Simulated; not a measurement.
# The substitutional impurity B_O in SiO2 (P3_121) at charge +1, part 2 of 2

One charge state (+1) of a substitutional impurity in SiO2 (P3_121), run in a cell of 72 host atoms with 1 O taken out and 1 B put in.

Plane-wave PAW DFT, r2SCAN; relaxation and single points of a defect supercell at fixed charge in a uniform background.

So far: The structure; Geometry, r2SCAN.

## (2) Geometry, r2SCAN (continued)

Level of this step: plane-wave PAW DFT, r2SCAN; relaxation of all atoms of a defect supercell at fixed charge in a uniform background; PAW set soft_1.

The steps of the relaxation:

```csv
step,energy less that of the first step (eV),largest force component (eV/Å)
1,0.0000,10.5106
2,-3.9645,5.0742
3,-6.1184,1.0492
4,-6.2867,0.3068
5,-6.3350,0.1065
6,-6.3417,0.0925
7,-6.3444,0.0508
8,-6.3448,0.0112
9,-6.3448,0.0112
```

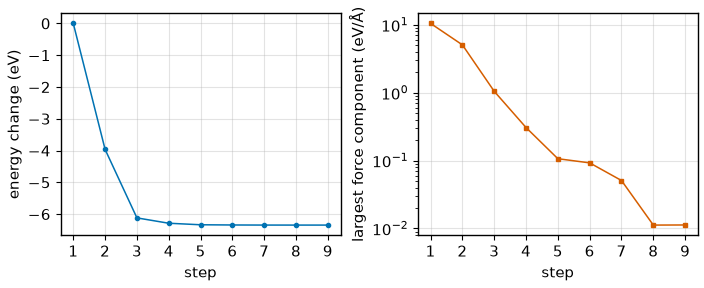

Energy and largest force along the relaxation.

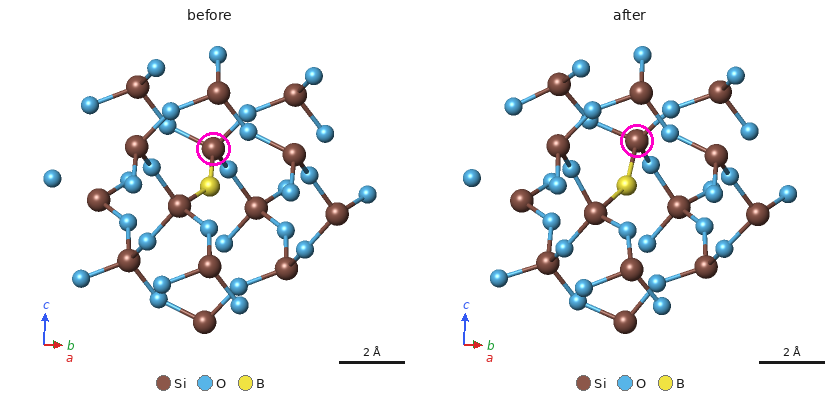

Before and after: the atoms that start within 5 Å of the centre. Si30, which moves most, is ringed if it is among them. Bonds to atoms that aren't drawn are left out.

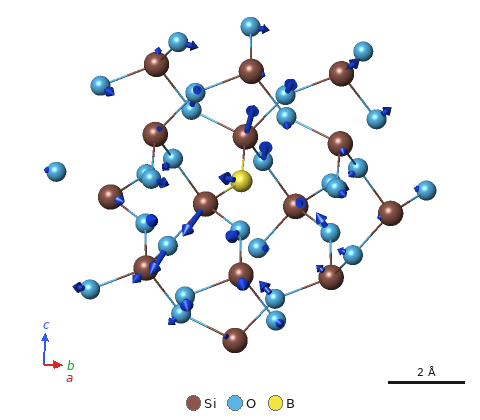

Displacements in the relaxation from the typed sites near the centre, exaggerated, the mean shift taken out; the longest in the cell stands for 0.44 Å. Bonds to atoms that aren't drawn are left out.

The atoms that moved most (Å, from the sites as typed, ahead of the random displacement, the mean shift of all atoms taken out):

```csv
atom,dx,dy,dz,length
Si30,-0.291,0.236,0.233,0.441
Si10,0.098,-0.235,-0.236,0.347
O34,-0.260,0.177,0.130,0.341
O4,0.069,-0.180,-0.217,0.290
O15,-0.169,0.119,0.157,0.260
O9,0.128,-0.175,-0.066,0.227
O35,-0.129,0.137,0.109,0.218
Si38,0.167,-0.073,-0.088,0.203
```

The largest force component ends at 0.0112 eV/Å, within the tolerance of 0.02 eV/Å. The energy fell by 6.34 eV, counted from the randomly displaced start.

Neighbours of B14 at the end:

| atom | distance (Å) |
| --- | --- |
| Si10 | 1.958 |
| Si30 | 1.965 |
| O16 | 2.593 |
| O15 | 2.719 |
| O35 | 2.818 |
| O4 | 2.865 |
| O34 | 2.877 |
| O9 | 2.941 |

## (3) Single point on the relaxed structure

Defect states can disperse in a cell of this size, so the energy is taken again at a 2×2×2 shifted mesh, on the relaxed structure. This run also reports how far each state near the gap is spread.

The sampling is now a 2×2×2 shifted mesh.

Input file qp1.point/input.yaml:

```yaml
crystal:
  checkpoint: "../qp1.relax.run"
  host: checkpoint
total_charge: 1
basis:
  ecutwfc: 500
  xc_grid: 2
hamiltonian:
  xc: r2scan
  pseudopotentials: { kind: paw, paw: { folder: soft_1 } }
kpoints:
  mp_grid: { grid: [2, 2, 2], shift: [0.5, 0.5, 0.5] }
scf:
  occupations: { method: fermi_dirac, width: 0.01 }
  max_iter: 100
output:
  forces: true
  eigenvalues: true
  charged_corrections:
    epsilon: [2.49, 2.49, 2.52]
    static_epsilon: [4.64, 4.64, 4.86]
    defect_position: [0.293394, 0.427913, 0.558959]
  eigenstates: { localisation: true }
  populations: true
checkpoint:
  read: "../qp1.relax.run"
  write: "../qp1.point.run"
  compress: false
  write_wavefunctions: false
  write_every: 100000
```

Run with:

```
> dft run input.yaml --threads 4 --pin off --max-ram 15073MiB --backend cpu --events-out ev --progress --plain --runs-dir out
```

Numbers of over 12 decimals in the logs are rounded to 6 here.

Log:

```text
[...]
crystal.checkpoint: the structure is that of <dir>, a `relax` run, at its step 9: its result, under r2scan at a charge of 1 e; 72 atoms read, 0 with a starting moment; crystal.structure_sha256 for this input is
[...]
Crystal: 72 atoms, lattice volume = 908.797 Å³
Basis set: ecut = 500 eV, 23025 PW (Γ), exchange–correlation on 144×144×160 points (8 copies of the dense FFT grid, shifted against one another)
Bands: 262, of which v1, the nominal top of the filled ones, is band 190 counted from 1 (189 counted from 0)
Symmetry: 1 space group operations
[...]
k-points: 4 of 8 (time reversal used)
[...]
SCF iter   4: F=-42308.862539 eV  HF=-42308.862539 eV  |F-HF|=1.09e-8  |Δ(HF+E_count)|=   6.03e-8  Δρ=1.86e-6  dr2=2.85e-8  dr2_τ=1.22e-9  ethr=2.63e-11  ⟨swp⟩=7.2  Hψ=5574  notcnv=0
SCF 1 converged in 4 iterations: F = -42308.862539 eV  dr2 = 2.85e-8
[...]
SCF converged after 4 iterations
Free energy (F): -42308.862539 eV
[...]
Internal energy: -42308.862539 eV  (E = F + TS)
E sigma→0 (E₀):  -42308.862539 eV
Fermi energy:    3.695948 eV
[...]
--- Forces (eV/Å), atoms counted from 1 ---
  atom   1  Si    -0.00005702    -0.00128524    -0.00325636
  atom   2  Si    -0.00324001    -0.00263914    -0.00408661
  [... 1 atom left out ...]
  atom   4  O      0.00350951    -0.00806786     0.00104755
  [... 4 atoms left out ...]
  atom   9  O      0.00178182    -0.00165626    -0.00038873
  atom  10  Si     0.00080294     0.00196669     0.00603304
  [... 3 atoms left out ...]
  atom  14  B     -0.01224561     0.00456566     0.00089402
  atom  15  O      0.00098696     0.00440199    -0.00287340
  atom  16  O     -0.00368269     0.00467305    -0.01310348
  [... 9 atoms left out ...]
  atom  26  O      0.00955208     0.00401414     0.00654902
  [... 3 atoms left out ...]
  atom  30  Si    -0.00443220     0.00055655     0.00967042
  [... 3 atoms left out ...]
  atom  34  O      0.00024777    -0.00032338    -0.00903760
  atom  35  O      0.00485579    -0.00431329    -0.01049725
  [... 37 atoms left out ...]
  max |Σ_I F_I| component: 2.03e-3 eV/Å
[...]
F Makov-Payne    = n/a  (the rows are of the electrons' constant alone; dft place-levels tells what screens the charge)
[...]
--- Band table (eV) ---
[...]
[... further k-points left out ...]
--- Löwdin populations: 72 sites ---
  site symbol       q [e]
     0     Si      2.1926
     1     Si      2.1972
  [... 1 atom left out ...]
     3      O      6.7604
  [... 4 atoms left out ...]
     8      O      6.7705
     9     Si      2.3922
  [... 3 atoms left out ...]
    13      B      2.9211
    14      O      6.7527
    15      O      6.7518
  [... 9 atoms left out ...]
    25      O      6.7902
  [... 3 atoms left out ...]
    29     Si      2.3866
  [... 3 atoms left out ...]
    33      O      6.7654
    34      O      6.7670
  [... 37 atoms left out ...]
  spilling = 0.013678 (of n_electrons = 380.000000)
```

Elapsed: 1.9 min, on 4 threads of Arm Neoverse V1, shared host; peak memory 5.4 GiB; 7.4 min of CPU time.

Under r2SCAN at a 2×2×2 shifted mesh the largest force component on this structure is 0.01 eV/Å.

From eigenstates.tsv, first k-point; energies on the run's zero. The participation number counts the atoms that a state is spread over, of 72; bands count from 0.

```csv
spin,band,energy (eV),occupation,participation,largest share on,share
both,184,1.955,2.00,40.4,O7,0.05
both,185,1.991,2.00,29.2,O23,0.07
both,186,2.000,2.00,32.3,O61,0.07
both,187,2.051,2.00,31.3,O18,0.07
both,188,2.087,2.00,27.3,O62,0.07
both,189,2.231,2.00,10.8,B14,0.24
both,190,5.163,0.00,1.9,B14,0.72
both,191,5.255,0.00,2.0,B14,0.71
both,192,9.575,0.00,67.2,O32,0.02
both,193,10.224,0.00,52.5,O9,0.04
both,194,10.315,0.00,54.6,O35,0.03
```

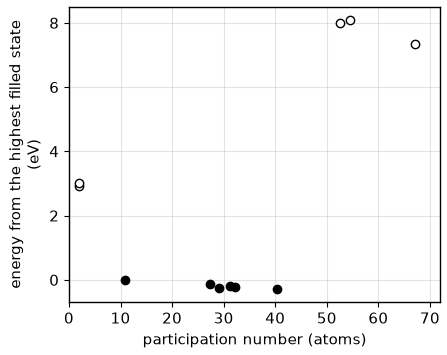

States next to the filling edge at the first k-point: energy against spread. Filled marks are occupied, open marks empty.

Under r2SCAN at the first k-point of a 2×2×2 shifted mesh, the highest filled state is spread over 11 of 72 atoms, and the lowest empty one, 2.93 eV above it, is spread over 2 of 72 atoms.

Löwdin populations of the atoms near the centre, and their excess over far atoms of the same element, which can also hold differences between inequivalent host sites (the log counts sites from 0):

```
atom  distance from the centre (Å)  electrons  excess
 B14                          0.19      2.921       -
Si10                          1.94      2.392   0.198
Si30                          2.05      2.387   0.193
 O16                          2.62      6.752  -0.034
 O35                          2.80      6.767  -0.019
  O9                          2.83      6.771  -0.016
 O15                          2.86      6.753  -0.033
  O4                          2.92      6.760  -0.026
```

From the caveats of place-levels on the r2SCAN run of this state at a 2×2×2 shifted mesh, each cut to its opening words:

- charge +1: its displacements don't fall off away from the defect: farther atoms stand 0.049 Å off the host's places

## (4) Results

```yaml
charge: +1
total_moment: none, the run has no spin polarisation
energy_gained_in_the_first_finished_relaxation_of_this_state_as_set_up: 6.34 eV, from the randomly displaced start
largest_displacement_from_the_ideal_sites: 0.44 Å
neighbours_of_b14: Si 1.96, Si 1.97, O 2.59, O 2.72, O 2.82, O 2.87, O 2.88 Å
correction_by_place_levels_image_charge_and_alignment_r2scan: 0.45 eV
move_of_b14_off_its_site: 0.19 Å
highest_filled_state_at_the_first_k_point: spread over 11 of 72 atoms
lowest_empty_state_at_the_first_k_point: 2.93 eV above it, spread over 2 of 72 atoms
```

What this shows: At charge +1 the cell relaxes by 6.34 eV from its start (a figure that depends in part on that start) in its first finished relaxation; after the last one (r2SCAN) atoms stand up to 0.44 Å from the ideal sites; at the first k-point the highest filled state is spread over 11 of 72 atoms and the lowest empty one lies 2.93 eV above it. place-levels (r2SCAN) holds charge +1 at 0 μB (lowest) and 2 μB (1.21 eV over the lowest), and puts (+1/0) at 2.30 eV above the valence top, with a gap of 6.60 eV. The energy fell by 6.345 eV from the randomly displaced start; against the sites as typed, Si30 ends farthest off, by 0.44 Å, once the mean shift is taken out. Against a neutral run at the same places, place-levels reads the difference in charge as narrow (0.81 Å where it is widest against the cell, wide from 1.48 Å); the carrier so read can be that of either run. What this leaves open: r2SCAN makes the gap too small and tends to spread out bound carriers.

[Logs are printed without paths, hosts, clocks, repeated set-up lines and the standing remarks that a program may print on its own settings, such as how far it seeks lower states.]

[Hosts, paths, dates, database ids (printed as entryN), source tags and the programs' standing remarks are cut or masked in the printed files.]

[A defect's name tells the site on which it was built; relaxed atoms can leave that site.]

[For some hosts the program warned that the k-mesh of the response run may be too coarse for force constants and the static dielectric constant; such warnings are not shown here.]
